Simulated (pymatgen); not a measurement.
# X-ray and neutron powder patterns of K₂NaScF₆

K₂NaScF₆, cubic, space group Fm3̄m (No. 225), a = 8.472 Å. The two patterns below are simulations from the same structure, for Cu Kα₁ radiation (1.5406 Å) and neutrons of 1.622 Å (without magnetic scattering). The axis d doesn’t depend on the wavelength, so lines of the same planes stand at the same place.

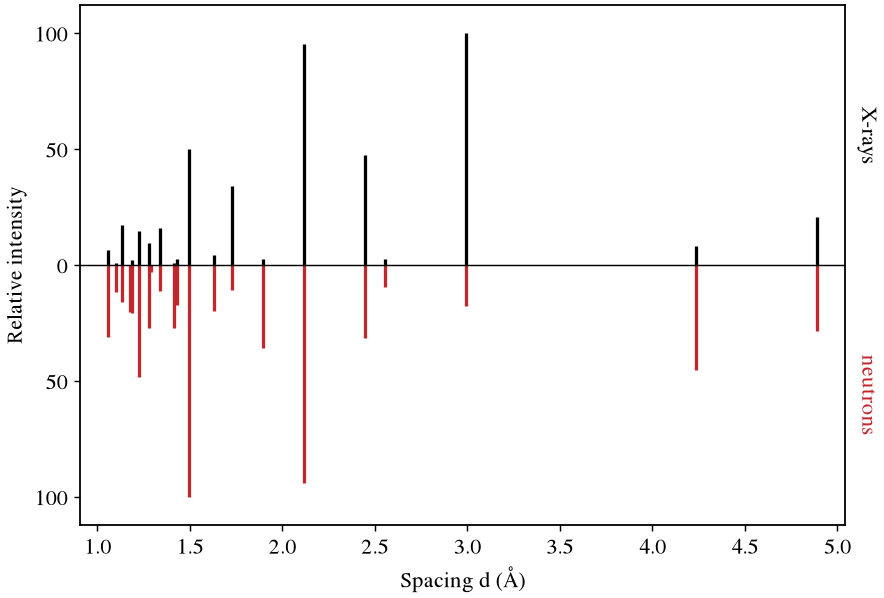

In the range that both cover, (220) (d = 2.995 Å) is the strongest line with X-rays and (440) (d = 1.498 Å) with neutrons. (440) goes from 50 % with X-rays to 100 % with neutrons. (220) goes from 100 % with X-rays to 17 % with neutrons. X-rays scatter from electrons, so Sc with 21 of them outweighs F with 9, and the atoms' scattering falls off towards small d. Neutrons scatter from nuclei, without such a fall-off, and with scattering lengths that have nothing to do with the number of electrons: 12.3 fm for Sc, 3.7 fm for K, 3.6 fm for Na and 5.7 fm for F. Both patterns are scaled to their strongest line in the range shown; lines under about 1 % are missing.

Run times and hardware (pymatgen, K2NaScF6), all on 1 thread of Arm Neoverse V1, shared host:

| run | wall time |
| --- | --- |
| X-ray powder pattern | 1.5 s |
| neutron powder pattern | 1.9 s |
